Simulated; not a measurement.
## Band-structure calculation, with input and output: CaC₂

CaC₂ (6 atoms in the cell), computed with DFT, LDA, plane waves, PAW, no spin polarisation.

The structure derives from a Materials Project entry. The geometry comes from this level: r2SCAN. Figures and captions count atoms from 1; the log counts them from 0 in places.

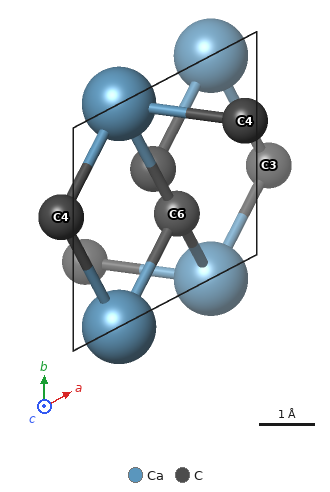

**Figure 1.** The structure (ball-and-stick view of the cell of the calculation, along the c axis; atoms are numbered from 1 in the order of the input). An atom can appear more than once, as a periodic image. Near neighbours in the periodic cell (some may lie outside the picture): Ca has 8 C at 2.62 to 2.74 Å; C has 1 C at 1.25 Å and 4 Ca at 2.62 to 2.74 Å.

**Input**
```yaml
crystal:
  lattice:
    - [3.7773526044, 0.0431540138, -0.110619035]
    - [1.8418746297, 3.6302179109, -0.1482309994]
    - [0.2060888245, 0.8369292266, 7.1680601659]
  atoms:
    - { symbol: Ca, position: [0.2500190858, 0.9999956999, 0.7500116981] }
    - { symbol: Ca, position: [0.7499809142, 4.3001e-06, 0.2499883019] }
    - { symbol: C, position: [0.0646468134, 0.3718590623, 0.0641179674] }
    - { symbol: C, position: [0.9353531866, 0.6281409377, 0.9358820326] }
    - { symbol: C, position: [0.4352782716, 0.6281633497, 0.4358932711] }
    - { symbol: C, position: [0.5647217284, 0.3718366503, 0.5641067289] }
kpoints:
  mp_grid: { grid: [8, 8, 4] }
  band_path:
    path:
      - [0.0, 0.0, 0.0]
      - [-0.4999999994, 0.0, -0.4999999994]
      - [-0.4999865773, -0.2504530721, -1.0008927215]
      - [-0.4999866263, -0.749575417, 0.0008625397]
      - [-0.4999999999, -0.5000284902, 0.4999430197]
      - [2.67957e-05, -0.4999999989, -0.9999732021]
      - [0.0, 0.265625, 0.463542]
    npoints: 1
hamiltonian:
  xc: lda
scf:
  occupations: { method: fixed }
  n_extra_bands: 5
output:
  forces: true
  stress: true
  eigenvalues: true
```

Launch command:
```bash
dft run input.yaml --threads 4 --pin off --max-ram 5529MiB --backend cpu --events-out ev --progress --plain --runs-dir out
```

**The program's output**
```
scf.n_extra_bands = 5 over 18 filled bands (N_el = 36.0): the run solves 23 bands
Engine: dft, aarch64-unknown-linux-gnu
Pseudopotentials: kind: paw
Pseudopotential: Ca, paw, valence charge 10, recommended cutoff 420 eV (normal), Ca.paw
Pseudopotential: C, paw, valence charge 4, recommended cutoff 420 eV (normal), C.paw
Functional definition: SPW92
  exchange = slater_x
  correlation = pw_c
Crystal: 6 atoms, lattice volume = 98.103 Å³
Basis set: ecut = 420 eV, 1909 PW (Γ)
Bands: 23, of which v1, the nominal top of the filled ones, is band 18 counted from 1 (17 counted from 0)
Symmetry: 2 space group operations
Space group: P-1 (ITA 2), of the structure as read, at distance tolerance 4.6e-5 Å
k-points: 132 of 256
Non-local potential: Ca, projectors of the file, l = 0: 3, l = 1: 2, l = 2: 2
Non-local potential: C, projectors of the file, l = 0: 2, l = 1: 2, l = 2: 1
PAW form: soft (Blöchl's): semilocal exchange-correlation on the pseudo side does not see the compensation charge
PAW frozen core: Ca, regenerated for the run's functional, and the local potential with it (the file was generated under x = pbe(κ = 0.804, μ = 0.2195149727645171), c = pbe(β = 0.06672455060314922))
PAW frozen core: C, regenerated for the run's functional, and the local potential with it (the file was generated under x = pbe(κ = 0.804, μ = 0.2195149727645171), c = pbe(β = 0.06672455060314922))
PAW one-centre angular grid: Ca, 110 points (default); XC on 64 Gauss nodes
PAW one-centre angular grid: C, 110 points (default); XC on 64 Gauss nodes
Initial density: superposition of atomic densities (neutral atoms: chi_scale 0, normalization atom), corrected by the library's trained network
Initial wavefunctions: pseudopotential atomic-orbital guess
Functional: x = slater, c = lda
SCF iter   1: F=—  HF=-4516.582142 eV  |F-HF|=—  |Δ(HF+E_count)|=         —  Δρ=6.85e-3  dr2=4.65e-2  ethr=1.77e-3  ⟨swp⟩=4.3  Hψ=12427  notcnv=0  defer=302
preconditioner: auto → Resta (q_TF=auto, 2.308 Å⁻¹)  ε∞=3.2  [insulator: Δε(μ)=2.163 eV  Ē_g=14.298 eV  n_scr=22 (ndim 8)  ℏωp=21.2 eV  f_vac=0.000  ε∞_Penn≈3.2]
SCF iter   2: F=—  HF=-4516.568587 eV  |F-HF|=—  |Δ(HF+E_count)|=   1.36e-2  Δρ=3.30e-3  dr2=8.75e-3  ethr=1.29e-4  ⟨swp⟩=2.5  Hψ=5373  notcnv=0  defer=395
SCF iter   3: F=—  HF=-4516.565992 eV  |F-HF|=—  |Δ(HF+E_count)|=   2.59e-3  Δρ=6.66e-4  dr2=3.44e-4  ethr=2.43e-5  ⟨swp⟩=2.0  Hψ=4222  notcnv=0  defer=396
SCF iter   4: F=—  HF=-4516.565993 eV  |F-HF|=—  |Δ(HF+E_count)|=   1.60e-6  Δρ=1.10e-4  dr2=1.01e-5  ethr=9.56e-7  ⟨swp⟩=2.1  Hψ=4658  notcnv=0  defer=329
SCF iter   5: F=—  HF=-4516.565997 eV  |F-HF|=—  |Δ(HF+E_count)|=   3.73e-6  Δρ=2.20e-5  dr2=5.26e-7  ethr=2.79e-8  ⟨swp⟩=2.1  Hψ=4234  notcnv=0  defer=192
SCF iter   6: F=-4516.565997 eV  HF=-4516.565997 eV  |F-HF|=8.58e-9  |Δ(HF+E_count)|=   2.32e-7  Δρ=3.69e-6  dr2=1.86e-8  ethr=2.78e-10  ⟨swp⟩=12.9  Hψ=20119  notcnv=0
SCF 1 converged in 6 iterations: F = -4516.565997 eV  dr2 = 1.86e-8
  greatest PAW one-centre occupation: 0.996 electrons in one spin orbital (limit 2), on the Ca atom at site 1 (counted from 0), in its partial waves of l = 0
```

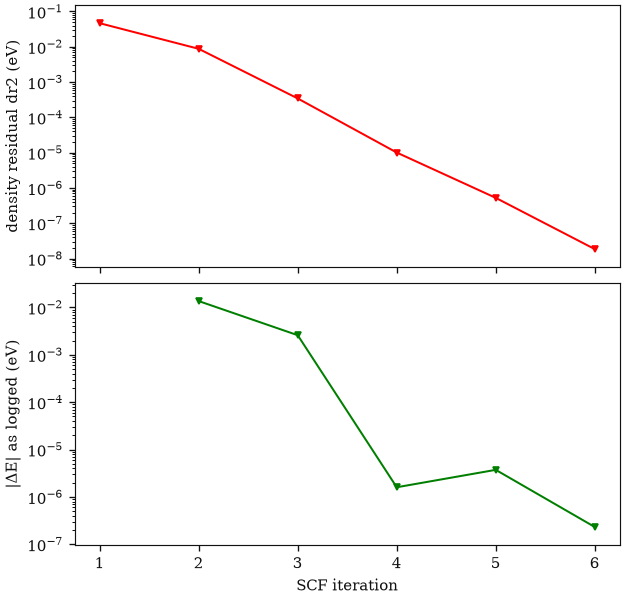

**Figure 2.** Convergence of the self-consistent field: density residual dr2 and size of the energy change against the SCF iteration. The residual falls at every step.

```
NSCF: frozen V_eff on 7 k-points
SCF converged after 6 iterations
Free energy (F): -4516.565997 eV
Harris-Foulkes:  -4516.565997 eV  (|F-HF|=8.58e-9)
Internal energy: -4516.565997 eV  (E = F + TS)
E sigma→0 (E₀):  -4516.565997 eV
Fermi energy:    4.009406 eV
--- Per-component energies (eV) ---
  E_band       = -318.166107
  E_kinetic    = 899.754226
  E_local      = -1967.462601  (includes V_loc(G=0)·N_el)
  E_nonlocal   = 250.281094
  E_hartree    = 615.187302
  E_xc         = -456.898624
  E_vxc        = -571.467309  (∫ρ·V_xc dr)
  E_paw        = -1997.762227  (= ΣΔE_a)
  E_vpaw       = -159.646634  (= ΣTr[D̂ρ^β])
  E_aug_tail   = 0.000023  (compensation charges beyond the density's cutoff)
  E_ewald      = -1860.482851
  E_core_change = 0.817662  (= ΣΔE_core)
  E_smearing   = -0.000000  (= −TS)
  E_closure    = -0.000000  (closes the sum)
  Σ components = -4516.565997   (vs F -4516.565997, Δ=0.00e0)
--- Forces (eV/Å), atoms counted from 1 ---
  atom   1  Ca    -0.00001721    -0.00006246    -0.00105642
  atom   2  Ca     0.00001721     0.00006246     0.00105642
  atom   3  C      0.00778797    -0.16849915     0.19235842
  atom   4  C     -0.00778797     0.16849915    -0.19235842
  atom   5  C     -0.00775505     0.16799962    -0.19289037
  atom   6  C      0.00775505    -0.16799962     0.19289037
  max |Σ_I F_I| component: 0.00e0 eV/Å
--- Stress (GPa, compression-positive) ---
       -4.124412      -0.017186       0.017948
       -0.017186      -3.815632      -0.506350
        0.017948      -0.506350      -3.661597
  P = ⅓ Tr σ = -3.8672 GPa (-38.672 kbar)
--- Band table (eV; the first three rows and the last of 132) ---
  k-point 0: bands = ["-34.1730", "-34.1657", "-15.5730", "-15.4342", "-15.4304", "-15.4210", "-15.3314", "-15.3148", "-8.1892", "-7.7876", "-0.2302", "1.7180", "1.8956", "2.3246", "2.9723", "3.4282", "3.6828", "3.7954", "6.2589", "7.5514", "8.7758", "9.3307", "9.4840"]
  k-point 1: bands = ["-34.1719", "-34.1668", "-15.5529", "-15.4535", "-15.4306", "-15.4227", "-15.3290", "-15.3172", "-8.1326", "-7.8490", "-0.0524", "1.0918", "2.4316", "2.4557", "3.0568", "3.2506", "3.5526", "3.6219", "6.5985", "7.8388", "8.2669", "9.3844", "9.4913"]
  k-point 2: bands = ["-34.1693", "-34.1693", "-15.5037", "-15.5036", "-15.4267", "-15.4267", "-15.3231", "-15.3231", "-7.9935", "-7.9929", "0.4295", "0.4300", "2.6800", "2.6806", "3.2285", "3.2286", "3.2827", "3.2836", "7.3826", "7.3834", "8.5733", "8.5739", "9.4536"]
  k-point 131: bands = ["-34.1574", "-34.1572", "-15.5423", "-15.5073", "-15.4661", "-15.4518", "-15.4239", "-15.4190", "-7.8694", "-7.6901", "0.6841", "0.7877", "1.1512", "2.5866", "2.6793", "2.8219", "3.2215", "3.2667", "6.4798", "7.8002", "8.3504", "10.0888", "10.5352"]
```

**File bands.tsv**
```
# k_distance	band_0	band_1	band_2	band_3	band_4	band_5	band_6	band_7	band_8	band_9	band_10	band_11	band_12	band_13	band_14	band_15	band_16	band_17	band_18	band_19	band_20	band_21	band_22
# fermi_ev = 4.009406
# lock_threshold_ev = 1e-6
# [0, 0, 0] at k_distance = 0.000000
# [-0.4999999994, 0, -0.4999999994] at k_distance = 1.051601
# [-0.4999865773, -0.2504530721, -1.0008927215] at k_distance = 1.642089
# [-0.4999866263, -0.749575417, 0.0008625397] at k_distance = 2.932199
# [-0.4999999999, -0.5000284902, 0.4999430197] at k_distance = 3.520551
# [0.0000267957, -0.4999999989, -0.9999732021] at k_distance = 5.101073
# [0, 0.265625, 0.463542] at k_distance = 6.866801
# levels_relative_to = fermi_ev
# free_energy_ev = -4516.565997
# largest_residual_norms_ev = 8.266e-4 1.147e-3 2.371e-4 1.969e-4 1.200e-3 9.878e-4 9.088e-4 9.467e-4 3.880e-4 4.012e-4 8.182e-4 9.842e-4 9.146e-4 1.214e-3 1.376e-3 1.268e-3 1.497e-3 1.333e-3 9.022e-4 7.438e-4 1.040e-3 1.209e-3 1.151e-3
0.000000	-38.182395	-38.175105	-19.582376	-19.443636	-19.439808	-19.430394	-19.340818	-19.324168	-12.198559	-11.797019	-4.239623	-2.291442	-2.113774	-1.684803	-1.037109	-0.581251	-0.326560	-0.214001	2.249460	3.541996	4.766434	5.321313	5.474637
1.051601	-38.166775	-38.166671	-19.551666	-19.515525	-19.475150	-19.461199	-19.434291	-19.428409	-11.879209	-11.699489	-3.336017	-3.221650	-2.858266	-1.415332	-1.330105	-1.188262	-0.787898	-0.731069	2.484748	3.777993	4.340966	6.079365	6.525831
1.642089	-38.166892	-38.166527	-19.497273	-19.484051	-19.477247	-19.476020	-19.472026	-19.461646	-11.837646	-11.740744	-3.205553	-3.158002	-2.483585	-1.972034	-1.898324	-1.388758	-0.628802	-0.372636	3.691644	4.051072	4.301711	5.215227	5.454523
2.932199	-38.166891	-38.166527	-19.497273	-19.484052	-19.477245	-19.476024	-19.472028	-19.461650	-11.837632	-11.740744	-3.205555	-3.158044	-2.483557	-1.972034	-1.898324	-1.388832	-0.628801	-0.372639	3.691642	4.051250	4.301717	5.215292	5.454580
3.520551	-38.166775	-38.166614	-19.551664	-19.516693	-19.475500	-19.461200	-19.433300	-19.428409	-11.878786	-11.699491	-3.325338	-3.221662	-2.858250	-1.422757	-1.330089	-1.187461	-0.787894	-0.742688	2.470417	3.790754	4.340963	6.079358	6.525811
5.101073	-38.175110	-38.168586	-19.582278	-19.537046	-19.527777	-19.430477	-19.361728	-19.340807	-11.868290	-11.797108	-4.238902	-3.270391	-2.217186	-1.684383	-1.084963	-1.036685	-0.906664	-0.215252	4.206902	4.766916	4.825599	5.321725	6.240534
6.866801	-38.175430	-38.174499	-19.513964	-19.508524	-19.492965	-19.483089	-19.343233	-19.342427	-11.924685	-11.893187	-3.956116	-2.952421	-2.585435	-1.683638	-0.999498	-0.987547	-0.708705	0.012451	4.132458	4.255710	4.611624	4.846705	5.109421
```

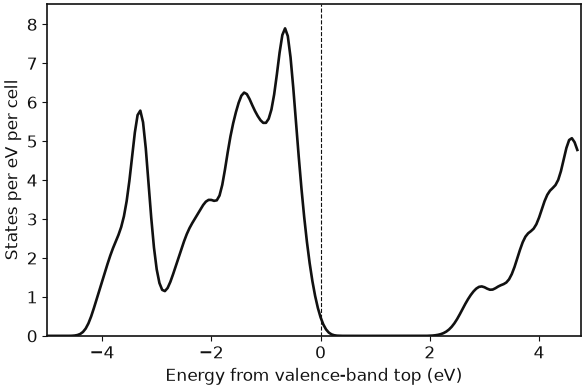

**Figure 3.** Density of states (the curve is built from the levels of the k mesh with Gaussians 0.3 eV wide, which also blur the band edges), with energies from the valence-band top. There is a gap of 2.25 eV on the k-point mesh. Small ripples come from the finite k-point mesh.

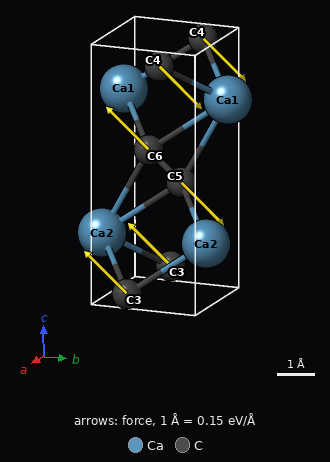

**Figure 4.** Forces on the atoms as yellow arrows (ball-and-stick view of the cell of the calculation, seen slightly off an axis; atoms are numbered from 1 in the order of the input); the smallest are left out. The largest act on all 4 C atoms (0.26 eV/Å). The geometry is not a stationary point of this energy.

**Results in brief**

| quantity | value |
| --- | --- |
| outcome | converged |
| space group (tolerance 0.01 Å) | Immm (71) |
| electrons treated | 36 |
| free energy | −4516.5660 eV |
| Fermi energy | 4.009 eV |
| gap on the k-point mesh | 2.25 eV |
| pressure | −3.87 GPa |
| largest force (length of the vector) | 0.256 eV/Å |
| hardware | 4 threads of Arm Neoverse V1, 24 GiB of memory available, shared host |
| wall time | 4.6 s (CPU time 18 s) |
| peak memory | 0.5 GiB |
